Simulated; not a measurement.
# KPd3: from a guess to a relaxed structure, part 3 of 3

Where does this trial cell of KPd3 go when cell and atoms are let free?

DFT PBE, scalar-relativistic, plane waves, PAW.

## Step 4: Spin check on a coarse mesh

Input file input.yaml:

```yaml
crystal:
  lattice:
    - [0.0, 3.3487991086, 3.3487991086]
    - [3.3487991086, 0.0, 3.3487991086]
    - [3.3487991086, 3.3487991086, 0.0]
  atoms:
    - { symbol: K, position: [0.0, 0.0, 0.0] }
    - { symbol: Pd, position: [0.25, 0.25, 0.25], spin: 1.0 }
    - { symbol: Pd, position: [0.75, 0.75, 0.75], spin: 1.0 }
    - { symbol: Pd, position: [0.5, 0.5, 0.5], spin: 1.0 }
basis:
  ecutwfc: 420
kpoints:
  mp_grid: { grid: [4, 4, 4] }
hamiltonian:
  xc: pbe
scf:
  occupations: { method: gaussian, width: 0.1 }
  lower_state_search: "off"
output:
  forces: true
  stress: true
  eigenvalues: true
  populations: true
magnetization:
  spin_polarized: true
```

Launch:

```bash
$ dft run input.yaml --threads 1 --pin off --max-ram 2048MiB --backend cpu --events-out ev --progress --plain --runs-dir out
```

Standard output, shortened:

```text
[...]
SCF converged after 16 iterations
Magnetization: -0.0000 μB (31.5000 up, 31.5000 down)
Absolute magnetization: 0.0000 μB (∫|ρ↑−ρ↓|, with the PAW one-centre terms)
Spin contamination: 0.0000 ħ² per cell (⟨S²⟩ above its minimum at these occupations)
[...]
        0.004920      -0.000000       0.000000
       -0.000000       0.004920      -0.000000
        0.000000      -0.000000       0.004920
  P = ⅓ Tr σ = 0.0049 GPa (0.049 kbar)
--- Band table (eV; the first three rows and the last of 16) ---
[...]
--- Löwdin populations: 4 sites ---
  site symbol       q [e]    m [muB]
     0      K      9.4443    -0.0000
     1     Pd     17.6543    -0.0000
     2     Pd     17.6543    -0.0000
     3     Pd     17.5536    -0.0000
  spilling = 0.011008 (of n_electrons = 63.000000)
```

Wall time 5.5 s (1 thread of Arm Neoverse V1, shared host); peak memory 0.33 GiB.

Site by site:

| atom | Löwdin electrons |
| --- | --- |
| K1 | 9.44 |
| Pd2 | 17.65 |
| Pd3 | 17.65 |
| Pd4 | 17.55 |

The Löwdin counts miss 0.69 of the 63 electrons, which the atomic orbitals do not span, so they are no charges.

The same cell is solved with trial moments on Pd. The largest site moment that stays is 0.00 μB and the cell's total 0.00 μB. The workflow keeps spin only above 0.25 μB on a site, so the next run goes without spin.

## Step 5: Full relaxation

The end of the coarse run is made exact in the group found at a tolerance of 0.06 Å and reduced to its primitive cell.

Input file input.yaml:

```yaml
crystal:
  lattice:
    - [0.0, 3.3487991086, 3.3487991086]
    - [3.3487991086, 0.0, 3.3487991086]
    - [3.3487991086, 3.3487991086, 0.0]
  atoms:
    - { symbol: K, position: [0.0, 0.0, 0.0] }
    - { symbol: Pd, position: [0.25, 0.25, 0.25] }
    - { symbol: Pd, position: [0.75, 0.75, 0.75] }
    - { symbol: Pd, position: [0.5, 0.5, 0.5] }
basis:
  ecutwfc: 420
kpoints:
  mp_grid: { grid: [12, 12, 12] }
hamiltonian:
  xc: pbe
scf:
  occupations: { method: gaussian, width: 0.1 }
output:
  forces: true
  stress: true
  eigenvalues: true
  write_density: true
  write_potential: true
  elf: true
  volumetric_format: npy
relax:
  adjacent_minimum: "off"
  f_tol: 0.01
  max_steps: 80
  cell: { stress_tol: 0.05 }
```

Launch:

```bash
$ dft run input.yaml --threads 1 --pin off --max-ram 2048MiB --backend cpu --events-out ev --progress --plain --runs-dir out
```

Standard output:

```text
Warning: RAYON_NUM_THREADS=1 ignored (pool sized by the plan → 1); use --threads N
[... 9 set-up lines as earlier in the session ...]
Crystal: 4 atoms, lattice volume = 75.110 Å³
Basis set: ecut = 420 eV, 1459 PW (Γ), exchange–correlation on 64×64×64 points (8 copies of the dense FFT grid, shifted against one another)
Bands: 38, of which v1, the nominal top of the filled ones, is band 32 counted from 1 (31 counted from 0)
[... 1 set-up line as earlier in the session ...]
Space group: Fm-3m (ITA 225), of the structure as read, at distance tolerance 4.2e-5 Å
k-points: 72 of 1728
[... 8 set-up lines as earlier in the session ...]
SCF iter   1: F=—  HF=-22454.887122 eV  |F-HF|=—  |Δ(HF+E_count)|=         —  Δρ=5.84e-3  dr2=2.25e-2  ethr=1.77e-3  ⟨swp⟩=6.2  Hψ=10840  notcnv=0
preconditioner: auto → Kerker (q_TF=auto, 2.650 Å⁻¹)  [metal: Δε(μ)=0.022 eV  Ē_g=8.260 eV  σ=0.100 eV  W_gap=0.12  n_scr=14 (ndim 8)  ℏωp=26.1 eV  f_vac=0.000  D(μ)=5.21/eV (n_scr^D=58)]
SCF iter   2: F=—  HF=-22454.885095 eV  |F-HF|=—  |Δ(HF+E_count)|=   2.03e-3  Δρ=2.80e-3  dr2=4.93e-3  ethr=3.57e-5  ⟨swp⟩=1.0  Hψ=3320  notcnv=0  defer=1
SCF iter   3: F=—  HF=-22454.884404 eV  |F-HF|=—  |Δ(HF+E_count)|=   6.91e-4  Δρ=6.27e-4  dr2=4.43e-4  ethr=7.82e-6  ⟨swp⟩=1.0  Hψ=2597  notcnv=0  defer=1
SCF iter   4: F=—  HF=-22454.884321 eV  |F-HF|=—  |Δ(HF+E_count)|=   8.24e-5  Δρ=1.95e-4  dr2=4.07e-5  ethr=7.03e-7  ⟨swp⟩=2.3  Hψ=3371  notcnv=0  defer=1
SCF iter   5: F=—  HF=-22454.884298 eV  |F-HF|=—  |Δ(HF+E_count)|=   2.37e-5  Δρ=5.85e-5  dr2=3.51e-6  ethr=6.46e-8  ⟨swp⟩=2.4  Hψ=3783  notcnv=0  defer=1
SCF iter   6: F=—  HF=-22454.884297 eV  |F-HF|=—  |Δ(HF+E_count)|=   4.30e-7  Δρ=1.82e-5  dr2=3.63e-7  ethr=5.57e-9  ⟨swp⟩=2.5  Hψ=3840  notcnv=0  defer=1
SCF iter   7: F=-22454.884297 eV  HF=-22454.884297 eV  |F-HF|=3.95e-8  |Δ(HF+E_count)|=   4.51e-8  Δρ=5.99e-6  dr2=5.04e-8  ethr=1.59e-10  ⟨swp⟩=11.0  Hψ=17591  notcnv=0
SCF 1 converged in 7 iterations: F = -22454.884297 eV  dr2 = 5.04e-8
relax step   1: F+E_penalty+E_count = -22454.88429712 eV  Δ(F+E_penalty+E_count) = +0.000e0 eV  max|allowed force component| = 6.476e-17 eV/Å  Δτ_max = 0.0000 Å  P = -0.020 GPa  Ω = 75.110 Å³  (7 SCF iters, dr2 threshold 1.00e-7 eV, accepted)
[... 2 set-up lines as earlier in the session ...]
iter 1 solved again at ethr=3.87e-7 eV; its pass at ethr=3.10e-3 eV (dr2=2.44e-4 eV) is discarded
SCF iter   1: F=—  HF=-22454.884313 eV  |F-HF|=—  |Δ(HF+E_count)|=         —  Δρ=5.99e-6  dr2=4.90e-8  ethr=3.87e-7  ⟨swp⟩=2.5  Hψ=16427  notcnv=0
eigensolver tolerance schedule: the retry pair's looser diagonalisation over-reported the residual by 4975.07 of it (diagonalisation noise at 1.64 of the residual, at the tolerance the schedule requests for it); recorded, not acted on — ethr = c·dr2/N_el stays at c = 1.0e-1
preconditioner: auto → Kerker (q_TF=auto, 2.650 Å⁻¹)  [metal: Δε(μ)=0.012 eV  Ē_g=8.259 eV  σ=0.100 eV  W_gap=0.07  n_scr=14 (ndim 8)  ℏωp=26.1 eV  f_vac=0.000  D(μ)=5.36/eV (n_scr^D=58)]
SCF iter   2: F=—  HF=-22454.884297 eV  |F-HF|=—  |Δ(HF+E_count)|=   1.56e-5  Δρ=3.14e-6  dr2=1.76e-8  ethr=7.78e-11  ⟨swp⟩=2.6  Hψ=5073  notcnv=0
SCF iter   3: F=—  HF=-22454.884297 eV  |F-HF|=—  |Δ(HF+E_count)|=   1.81e-9  Δρ=1.13e-6  dr2=2.28e-9  ethr=2.79e-11  ⟨swp⟩=1.4  Hψ=2768  notcnv=0
SCF iter   4: F=—  HF=-22454.884297 eV  |F-HF|=—  |Δ(HF+E_count)|=  4.40e-10  Δρ=3.78e-7  dr2=1.32e-10  ethr=3.62e-12  ⟨swp⟩=2.0  Hψ=3499  notcnv=0
iter 5 did not close the SCF: its close was put off for the readings that it lacked (scf_convergence_deferred on its scf_iter line)
SCF iter   5: F=-22454.884297 eV  HF=-22454.884297 eV  |F-HF|=3.64e-12  |Δ(HF+E_count)|=  3.64e-12  Δρ=1.18e-7  dr2=1.63e-11  ethr=1.00e-12  ⟨swp⟩=1.0  Hψ=2736  notcnv=0
SCF iter   6: F=-22454.884297 eV  HF=-22454.884297 eV  |F-HF|=3.64e-12  |Δ(HF+E_count)|=  3.64e-12  Δρ=4.26e-8  dr2=1.29e-12  ethr=1.00e-12  ⟨swp⟩=4.0  Hψ=11196  notcnv=0
SCF 2 converged in 6 iterations: F = -22454.884297 eV  dr2 = 1.29e-12
relax step   2: F+E_penalty+E_count = -22454.88429715 eV  Δ(F+E_penalty+E_count) = -3.433e-8 eV  max|allowed force component| = 5.089e-17 eV/Å  Δτ_max = 0.0000 Å  P = -0.020 GPa  Ω = 75.110 Å³  stress off target by 1.97e-2 GPa  SCF on the basis re-selected at this cell (its energy is not comparable with the rows above)  (6 SCF iters)
basis re-selected at this cell: Δ(F+E_penalty+E_count) = -3.433e-8 eV, ΔP = +0.000 GPa vs the last step (what re-selecting the basis moved, of the pressure what is left beyond the Pulay correction that the steps carried, after the strain that the cell walked since its last selection, with what the two solves' SCF thresholds leave and, on support functions, any second-order correction that the steps lacked; it is no measure of the basis error at this ecutwfc). This SCF's stress stands 1.97e-2 GPa from its target on what of the cell is left free (relax.cell.stress_tol is 5.00e-2 GPa) and its largest allowed force component is 5.09e-17 eV/Å (relax.f_tol is 1.00e-2 eV/Å): within both
SCF converged after 6 iterations
Free energy (F): -22454.884297 eV
Harris-Foulkes:  -22454.884297 eV  (|F-HF|=3.64e-12)
Internal energy: -22454.857485 eV  (E = F + TS)
E sigma→0 (E₀):  -22454.870891 eV
Entropy (-TS):   -0.026812 eV (-6.703 meV/atom)
Fermi energy:    13.074791 eV
--- Per-component energies (eV) ---
  E_band       = -734.541204
  E_kinetic    = 1802.220919
  E_local      = -7106.924404  (includes V_loc(G=0)·N_el)
  E_nonlocal   = 669.878134
  E_hartree    = 2861.006493
  E_xc         = -639.389825
  E_vxc        = -797.105401  (∫ρ·V_xc dr)
  E_paw        = -12037.258511  (= ΣΔE_a)
  E_vpaw       = -1024.624090  (= ΣTr[D̂ρ^β])
  E_aug_tail   = 0.000637  (compensation charges beyond the density's cutoff)
  E_ewald      = -8004.390929
  E_smearing   = -0.026812  (= −TS)
  E_closure    = 0.000000  (closes the sum)
  Σ components = -22454.884297   (vs F -22454.884297, Δ=0.00e0)
--- Forces (eV/Å), atoms counted from 1 ---
  atom   1  K      0.00000000    -0.00000000     0.00000000
  atom   2  Pd    -0.00000000     0.00000000    -0.00000000
  atom   3  Pd    -0.00000000    -0.00000000     0.00000000
  atom   4  Pd    -0.00000000     0.00000000     0.00000000
  max |Σ_I F_I| component: 1.67e-16 eV/Å
--- Stress (GPa, compression-positive) ---
       -0.019667      -0.000000       0.000000
        0.000000      -0.019667      -0.000000
        0.000000       0.000000      -0.019667
  P = ⅓ Tr σ = -0.0197 GPa (-0.197 kbar)
--- Band table (eV; the first three rows and the last of 72) ---
  k-point 0: bands = ["-70.1102", "-69.9191", "-69.9169", "-35.8605", "-35.8605", "-35.8605", "-35.6977", "-35.6977", "-35.6977", "-35.6665", "-35.6665", "-35.6665", "-15.8513", "0.4572", "0.4572", "0.4572", "8.6405", "10.0368", "10.0368", "10.9807", "10.9807", "10.9807", "11.2652", "11.2652", "11.2652", "12.5066", "12.5066", "12.5066", "12.6165", "12.6165", "12.7906", "12.7906", "18.2892", "18.2892", "18.2892", "20.1651", "21.2341", "21.2341"]
  k-point 1: bands = ["-70.1101", "-69.9191", "-69.9170", "-35.8608", "-35.8608", "-35.8604", "-35.6971", "-35.6971", "-35.6964", "-35.6678", "-35.6667", "-35.6667", "-15.8507", "0.4493", "0.4567", "0.4567", "8.7366", "10.0778", "10.0778", "10.8969", "10.9472", "10.9472", "11.2886", "11.2886", "11.3246", "12.4606", "12.4606", "12.4986", "12.6093", "12.6093", "12.8161", "12.8161", "17.7128", "18.2635", "18.2635", "20.4512", "20.9254", "20.9254"]
  k-point 2: bands = ["-70.1100", "-69.9191", "-69.9171", "-35.8617", "-35.8617", "-35.8602", "-35.6956", "-35.6956", "-35.6930", "-35.6717", "-35.6673", "-35.6673", "-15.8492", "0.4284", "0.4552", "0.4552", "9.0108", "10.1960", "10.1960", "10.7441", "10.8784", "10.8784", "11.3321", "11.3321", "11.4433", "12.3359", "12.3359", "12.4434", "12.5977", "12.5977", "12.8672", "12.8672", "16.6691", "18.1736", "18.1736", "20.4904", "20.6013", "20.6013"]
  k-point 71: bands = ["-70.1094", "-69.9184", "-69.9184", "-35.8715", "-35.8599", "-35.8599", "-35.7006", "-35.6775", "-35.6767", "-35.6767", "-35.6762", "-35.6762", "-15.8409", "0.4000", "0.4000", "0.4431", "10.3070", "10.3070", "10.3195", "10.7134", "10.7846", "11.3102", "11.3102", "11.7346", "11.7691", "11.7691", "11.9171", "12.2446", "12.7246", "12.7246", "13.1802", "14.2906", "14.8694", "14.8694", "15.1187", "19.9642", "19.9642", "21.5062"]
--- Relaxed structure (1 steps of the walk, 1 accepted, 1 SCFs on fresh bases) ---
  F+E_penalty+E_count = -22454.88429715 eV   max|allowed force component| = 5.089e-17 eV/Å   (the final SCF, on the basis selected at the relaxed cell)
  cell:  # Å, volume = 75.1099 Å³
    - [0.0, 3.3487991086, 3.3487991086]
    - [3.3487991086, 0.0, 3.3487991086]
    - [3.3487991086, 3.3487991086, 0.0]
  atoms:
    - { symbol: K, position: [0.0, 0.0, 0.0] }
    - { symbol: Pd, position: [0.25000000000000006, 0.25000000000000006, 0.25000000000000006] }
    - { symbol: Pd, position: [0.7500000000000001, 0.7500000000000001, 0.7500000000000001] }
    - { symbol: Pd, position: [0.5000000000000001, 0.5000000000000001, 0.5000000000000001] }
```

Run time: 25 s. Hardware: 1 thread of Arm Neoverse V1, shared host; peak memory 0.42 GiB.

Step by step:

| step | energy from step 1 (eV/cell) | largest force component (eV/Å) | pressure (GPa) | volume (Å³) |
| --- | --- | --- | --- | --- |
| 1 | 0.0000 | 0.0000 | -0.02 | 75.11 |
| 2 | 0.0000 | 0.0000 | -0.02 | 75.11 |

Step 1 is the start. Step 2 repeats the geometry before it on a plane-wave basis chosen anew for that cell, so its energy need not be comparable with the rows above.

Lengths and angles in the start's conventional setting:

|  | before | after | change |
| --- | --- | --- | --- |
| a (Å) | 6.698 | 6.698 | 0.0 % |
| b (Å) | 6.698 | 6.698 | 0.0 % |
| c (Å) | 6.698 | 6.698 | 0.0 % |
| volume (Å³/atom) | 18.78 | 18.78 | 0.0 % |
| shortest distance (Å) | 2.900 | 2.900 | 0.0 % |
| space group (0.01 Å) | Fm-3m | Fm-3m | same |

The run keeps the 48 symmetry operations of the start, so it could not have lowered the symmetry.

Axes a, b and c in the maps are those of this run's conventional cell (a, b, c = 6.698, 6.698, 6.698 Å).

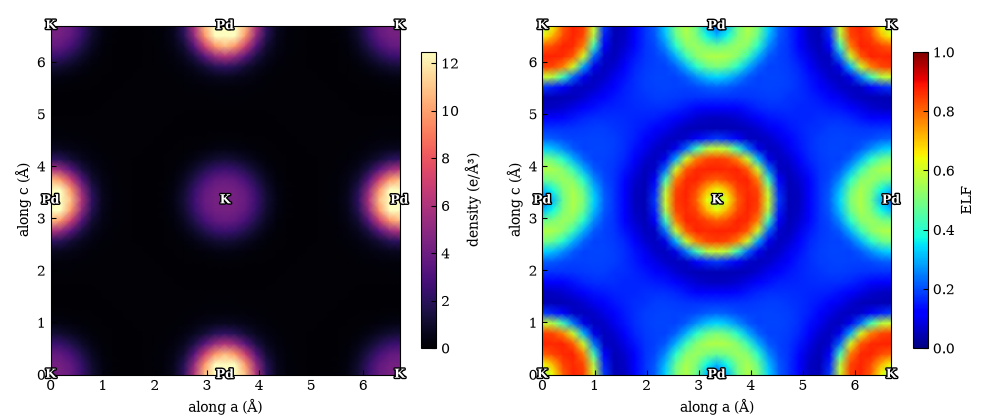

Density (left) and ELF (right) in a lattice plane of the grid's cell (edges 6.70 and 6.70 Å, at 0.000 of the third edge), which holds K and Pd. Only atoms in the plane are labelled; the density scale stops at 12.47 e/Å³. Both are smooth fields of the valence electrons: close to the nuclei they are not physical.

## Step 6: Results

What follows sums up all 3 parts. Changes of volume or cell count from the first structure of part 1.

| quantity | value |
| --- | --- |
| symmetry at the end (tolerance 0.05 Å) | space group Fm-3m (No. 225) |
| conventional cell | a = 6.698 Å, b = 6.698 Å, c = 6.698 Å, α = 90.00°, β = 90.00°, γ = 90.00° |
| volume | 18.78 Å³/atom |
| energy over the elements | +0.37 eV/atom |
| gap on the mesh | none (metal) |

**Reading.** The space group Fm-3m (No. 225) is kept, and the volume per atom shrinks by 30.3 % from the first guess. With a positive formation energy it can't be a ground state. No finished test with a distortion of lower symmetry is shown, so the end may be a saddle point. Other magnetic orders were not searched.
